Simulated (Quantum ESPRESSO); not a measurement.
# The Ni K absorption edge of NiSe

Sederholmite (NiSe), hexagonal, space group P6₃/mmc (No. 194), with a = 3.661 Å and c = 5.356 Å. Nearest to the absorbing atom are six Se at 2.50 Å and two Ni at 2.68 Å. The Ni K edge was computed with LDA in Quantum ESPRESSO's XSpectra, from dipole transitions into the empty bands. One of the 12 atoms of the repeated cell carries a core hole, and the excited electron sits in the lowest empty state. The lines are broadened by a Lorentzian of 0.72 eV half width that widens to 1.75 eV at 25 eV.

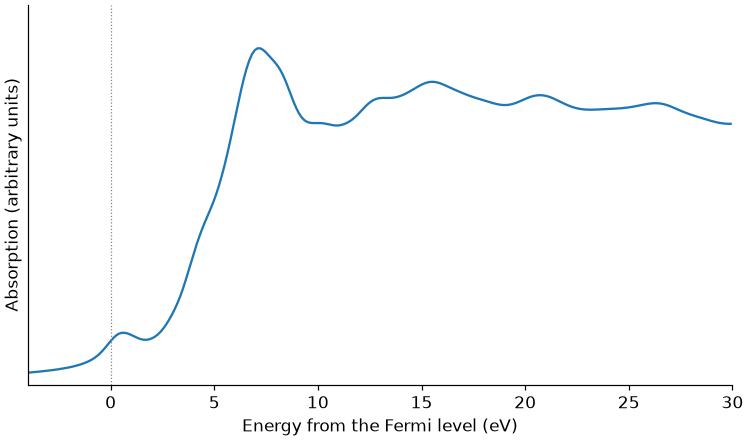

Since the electron starts in a 1s level, only empty states of p character at the Ni atom show. The strongest maximum lies 7.2 eV above the Fermi level, with others at 0.6 eV, 15.5 eV, 20.7 eV and 26.3 eV. The weak maximum at 0.6 eV lies ahead of the main rise: p character mixed into the empty Ni 3d bands. It climbs through half its greatest height at 4.7 eV. Quadrupole transitions into the 3d states, which add to the pre-edge, are left out. Only 6.3 Å part a hole from its images, so a larger cell could change the shape somewhat. The run started from a magnetic order, but its moments vanished.

What the underlying runs cost (NiSe, cutoff 47 Ry), all on 4 MPI ranks of Arm Neoverse V1, shared host:

| program | run | level | atoms | k-mesh | core hole | wall time |
| --- | --- | --- | --- | --- | --- | --- |
| Quantum ESPRESSO's pw.x | SCF | LDA, spin-polarised | 4 | 8×8×5 | – | 22 s |
| Quantum ESPRESSO's pw.x | SCF | LDA, spin-polarised | 12 | 5×5×5 | XCH | 3.7 min |
| Quantum ESPRESSO's xspectra.x | absorption spectrum | LDA | 12 | 5×5×5 | XCH | 9 min |

Each time is that of one step. Some steps read the files of earlier runs, which need not all be listed here.

[This study's Quantum ESPRESSO runs used version 7.5.]
